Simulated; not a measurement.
# Atoms in LaRu₄P₁₂

LaRu₄P₁₂ in the cubic space group Im3̄; a = 7.990 Å. This is the relaxed structure, by LDA.

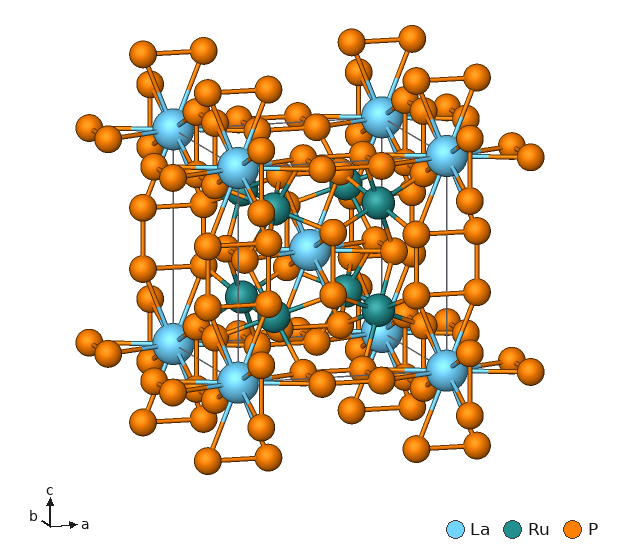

Thin lines mark the conventional cell. Atoms beyond the cell are drawn where they complete the neighbours of those inside.

**How many P atoms surround each La, and how far away?** Twelve P, 3.08 Å away.

**How many P atoms surround each Ru, and how are they arranged?** Six P, at the corners of a distorted octahedron, 2.33 Å away.

Run time: 5.5 s on 1 × NVIDIA GB200 (shared by up to 2 runs) with 32 threads of Arm Neoverse V2, shared host (cell relaxation, LDA, LaP12Ru4, 17 atoms, k-mesh 8×8×8, cutoff 420 eV).
